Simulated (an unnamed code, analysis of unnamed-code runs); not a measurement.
# The vacancy V_S (site 2) in Li9S3N (Pm-3m) at charge 0, part 2 of 2

One charge state (0) of a vacancy in Li9S3N (Pm-3m), run in a cell of 78 host atoms with 1 S taken out.

unnamed code; plane-wave PAW DFT, PBEsol; relaxation and single points of a defect supercell.

So far: Set-up; Relaxing the atoms, PBEsol.

**3. Single point**

Level of this step: plane-wave PAW DFT, PBEsol; single point of a neutral defect supercell on the structure relaxed with PBEsol (unnamed code).

Defect states can disperse in a cell of this size, so the energy is taken again at a 2×2×2 shifted mesh, on the relaxed structure. This run also reports how far each state near the gap is spread.

The sampling is now a 2×2×2 shifted mesh.

Contents of q0.point/input.yaml:

```yaml
crystal:
  checkpoint: "../q0.relax_smeared.run"
  host: checkpoint
basis:
  ecutwfc: 520
  xc_grid: 2
hamiltonian:
  xc: pbesol
kpoints:
  mp_grid: { grid: [2, 2, 2], shift: [0.5, 0.5, 0.5] }
scf:
  occupations: { method: fermi_dirac, width: 0.01 }
  max_iter: 60
output:
  forces: true
  eigenvalues: true
  charged_corrections:
    epsilon: 4.54
    static_epsilon: 11.18
    defect_position: [0.666667, 0.833333, 0.5]
  eigenstates: { localisation: true }
  populations: true
  band_densities: [{ bands: [v1, v1] }, { bands: [c1, c1] }]
  write_density: true
  write_potential: true
  volumetric_format: npy
checkpoint:
  read: "../q0.relax_smeared.run"
  write: "../q0.point.run"
  compress: false
  write_wavefunctions: false
  write_every: 100000
```

On the command line:

```
$ dft run input.yaml --threads 4 --pin off --max-ram 7536MiB --backend cpu --events-out ev --progress --plain --runs-dir out
```

Numbers of over 12 decimals in the logs are rounded to 6 here.

What it wrote:

```text
[...]
crystal.checkpoint: the structure is that of <dir>, a `relax` run, at its step 6: its result, under pbesol at a charge of 0 e; 77 atoms read, 0 with a starting moment; crystal.structure_sha256 for this input is
[...]
Crystal: 77 atoms, lattice volume = 973.802 Å³
Basis set: ecut = 520 eV, 26229 PW (Γ), exchange–correlation on 192×120×180 points (8 copies of the dense FFT grid, shifted against one another)
Bands: 224, of which v1, the nominal top of the filled ones, is band 147 counted from 1 (146 counted from 0)
Symmetry: 1 space group operations
[...]
k-points: 4 of 8 (time reversal used)
[...]
Stability of the state it starts from, as read at its close in the unpolarized treatment: not read negative (Ritz values of 1 − χ₀K, real part plus size of imaginary part, from 1.0 to 1.6, by its mixing steps under no symmetry)
[...]
iter 1 solved again at ethr=5.21e-5 eV; its pass at ethr=3.10e-3 eV (dr2=1.53e-1 eV) is discarded
[...]
SCF iter   6: F=-28354.574130 eV  HF=-28354.574130 eV  |F-HF|=2.55e-8  |Δ(HF+E_count)|=   2.21e-8  Δρ=2.60e-6  dr2=9.90e-8  ethr=3.40e-11  ⟨swp⟩=19.2  Hψ=6932  notcnv=0
SCF 1 converged in 6 iterations: F = -28354.574130 eV  dr2 = 9.90e-8
[...]
SCF converged after 6 iterations
Free energy (F): -28354.574130 eV
[...]
Internal energy: -28354.574130 eV  (E = F + TS)
E sigma→0 (E₀):  -28354.574130 eV
Fermi energy:    5.660271 eV
[...]
--- Forces (eV/Å), atoms counted from 1 ---
  atom   1  Li    -0.00753722    -0.00609271    -0.07183357
  atom   2  Li     0.00981759     0.00431504    -0.07082606
  atom   3  Li    -0.06242993     0.06345035     0.10110880
  [... 5 atoms left out ...]
  atom   9  Li    -0.06011587    -0.05634028     0.08370275
  [... 11 atoms left out ...]
  atom  21  Li     0.00136224     0.00036431     0.07572954
  [... 2 atoms left out ...]
  atom  24  Li     0.05414022    -0.06299556     0.10074966
  [... 1 atom left out ...]
  atom  26  Li     0.05576710     0.06364994     0.08419572
  [... 17 atoms left out ...]
  atom  44  Li     0.06120245     0.06057002    -0.08481008
  [... 6 atoms left out ...]
  atom  51  Li     0.06387118    -0.06458401    -0.09989006
  [... 2 atoms left out ...]
  atom  54  Li    -0.05391162     0.06300988    -0.10082491
  [... 2 atoms left out ...]
  atom  57  Li    -0.06206649    -0.06059178    -0.08629572
  [... 2 atoms left out ...]
  atom  60  Li    -0.00128163     0.00140510    -0.07364895
  [... 17 atoms left out ...]
  max |Σ_I F_I| component: 9.34e-7 eV/Å
--- Band table (eV) ---
[...]
[... further k-points left out ...]
--- Löwdin populations: 77 sites ---
  site symbol       q [e]
     0     Li      2.3648
     1     Li      2.3648
     2     Li      2.4312
  [... 5 atoms left out ...]
     8     Li      2.4345
  [... 11 atoms left out ...]
    20     Li      2.4117
  [... 2 atoms left out ...]
    23     Li      2.4316
  [... 1 atom left out ...]
    25     Li      2.4343
  [... 17 atoms left out ...]
    43     Li      2.4337
  [... 6 atoms left out ...]
    50     Li      2.4311
  [... 2 atoms left out ...]
    53     Li      2.4317
  [... 2 atoms left out ...]
    56     Li      2.4335
  [... 2 atoms left out ...]
    59     Li      2.4117
  [... 17 atoms left out ...]
  spilling = 0.017109 (of n_electrons = 294.000000)
--- Band densities, each state counted as filled ---
  window                                       electrons  max residual (eV)  cut levels
  bands: [v1, v1]                               2.000000             2.9e-9           0
  bands: [c1, c1]                               2.000000             4.0e-4           0
```

The job ended after 46 s (4 threads of Intel Xeon Platinum 8488C (Sapphire Rapids), shared host; peak memory 5.2 GiB; 2.9 min of CPU time).

Reading the cycles: dr2 is the Hartree energy of the density residual (eV), the measure of convergence; HF is the Harris–Foulkes estimate of the energy, which meets the free energy F at convergence.

Under PBEsol at a 2×2×2 shifted mesh the largest force component on this structure is 0.10 eV/Å, so it isn't at rest in these settings.

From eigenstates.tsv, first k-point; energies on the run's zero. The participation number counts the atoms that a state is spread over, of 77; bands count from 0.

```csv
spin,band,energy (eV),occupation,participation,largest share on,share
both,141,3.235,2.00,15.5,N39,0.14
both,142,3.253,2.00,12.1,N37,0.19
both,143,3.267,2.00,15.5,N39,0.13
both,144,3.277,2.00,14.1,N39,0.17
both,145,3.309,2.00,19.5,N77,0.10
both,146,4.863,2.00,16.8,Li24,0.08
both,147,6.622,0.00,67.4,Li54,0.02
both,148,6.749,0.00,65.7,Li26,0.04
both,149,6.950,0.00,47.1,Li24,0.05
both,150,6.984,0.00,32.6,Li9,0.06
both,151,7.166,0.00,56.1,Li59,0.04
```

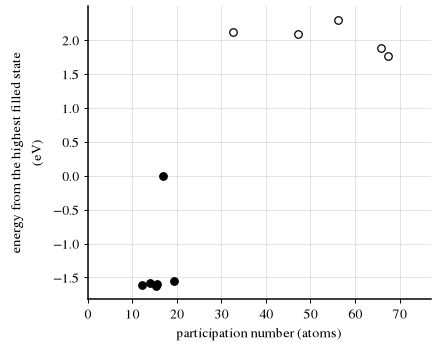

States next to the filling edge at the first k-point: energy against spread. Filled marks are occupied, open marks empty.

Under PBEsol at the first k-point of a 2×2×2 shifted mesh, the highest filled state is spread over 17 of 77 atoms, and the lowest empty one, 1.76 eV above it, is spread over 67 of 77 atoms.

Löwdin populations of the atoms near the centre, and their excess over far atoms of the same element, which can also hold differences between inequivalent host sites (the log counts sites from 0):

```csv
atom,distance from the centre (Å),electrons,excess
Li9,2.49,2.435,0.070
Li26,2.49,2.434,0.070
Li57,2.49,2.434,0.069
Li44,2.49,2.434,0.069
Li54,2.51,2.432,0.067
Li3,2.51,2.431,0.067
Li24,2.51,2.432,0.067
Li51,2.51,2.431,0.067
```

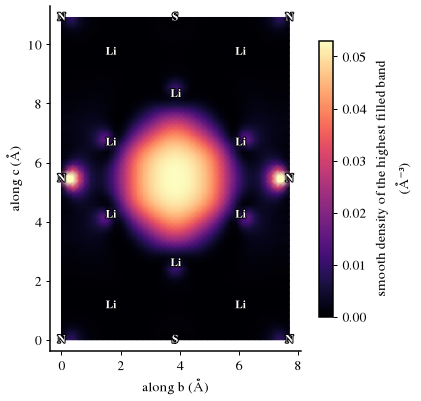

Smooth density of the highest filled band in the bc plane at fractional x = 0.667, through the centre, with atoms of Li and S and N within 0.45 Å of it.

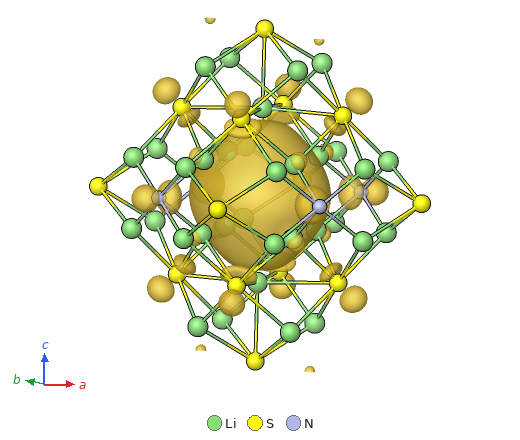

Surface of smooth density of the highest filled band = 0.0074 Å⁻³, which holds about 70 % of the integral of its size. Atoms within 5.5 Å of the centre are drawn.

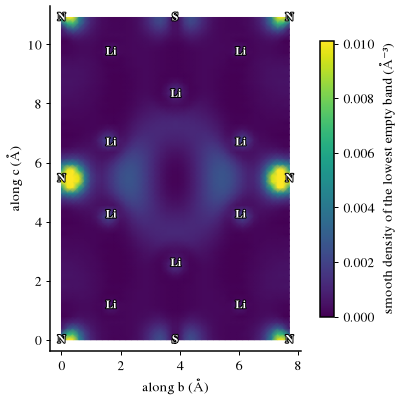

Smooth density of the lowest empty band in the bc plane at fractional x = 0.667, through the centre, with atoms of Li and S and N within 0.45 Å of it.

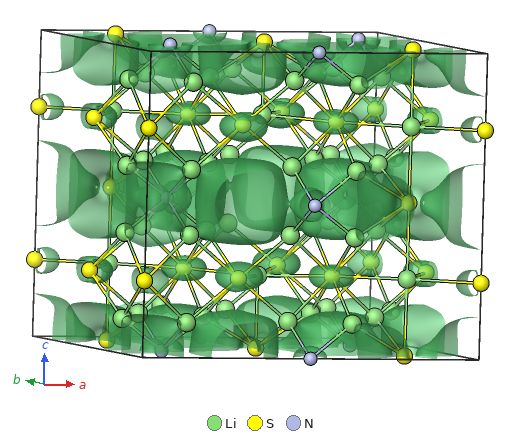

Surface of smooth density of the lowest empty band = 0.0029 Å⁻³, which holds about 70 % of the integral of its size.

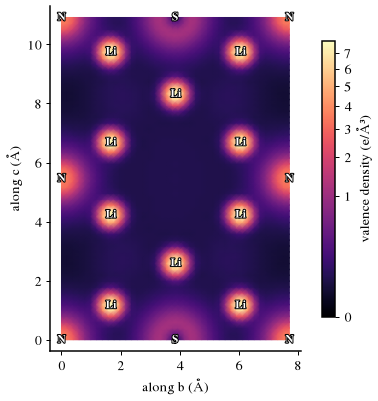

Valence density in the bc plane at fractional x = 0.667, through the centre, with atoms of Li and S and N within 0.45 Å of it. It is the smooth field of the valence electrons, not physical close to the nuclei. The colour scale is stretched toward low values.

**4. Outcome**

```yaml
charge: 0
total_moment: none, the run has no spin polarisation
energy_gained_in_the_first_finished_relaxation_of_this_state_as_set_up: 0.23 eV, from the randomly displaced start
largest_displacement_from_the_ideal_sites: 0.14 Å
atoms_nearest_to_the_centre: Li 2.49, Li 2.49, Li 2.49, Li 2.49, Li 2.51, Li 2.51, Li 2.51, Li 2.51 Å
highest_filled_state_at_the_first_k_point: spread over 17 of 77 atoms
lowest_empty_state_at_the_first_k_point: 1.76 eV above it, spread over 67 of 77 atoms
```

In words: At charge 0 the cell relaxes by 0.23 eV from its start (a figure that depends in part on that start) in its first finished relaxation; after the last one (PBEsol) atoms stand up to 0.14 Å from the ideal sites; at the first k-point the highest filled state is spread over 17 of 77 atoms and the lowest empty one lies 1.76 eV above it. place-levels (PBEsol) holds charge 0 at 0 μB, and puts (+1/0) at 1.29 eV above the valence top, with a gap of 2.35 eV. The energy fell by 0.226 eV from the randomly displaced start; against the sites as typed, Li21 ends farthest off, by 0.14 Å, once the mean shift is taken out. Limits: the images are only 7.7 Å apart; PBEsol makes the gap too small and tends to spread out bound carriers; force components of up to 0.10 eV/Å remain in a run at the final settings.

[Logs are printed without paths, hosts, clocks, repeated set-up lines and the standing remarks that a program may print on its own settings, such as how far it seeks lower states.]

[Hosts, paths, dates, database ids (printed as entryN), source tags and the programs' standing remarks are cut or masked in the printed files.]

[A defect's name tells the site on which it was built; relaxed atoms can leave that site.]

[For some hosts the program warned that the k-mesh of the response run may be too coarse for force constants and the static dielectric constant; such warnings are not shown here.]
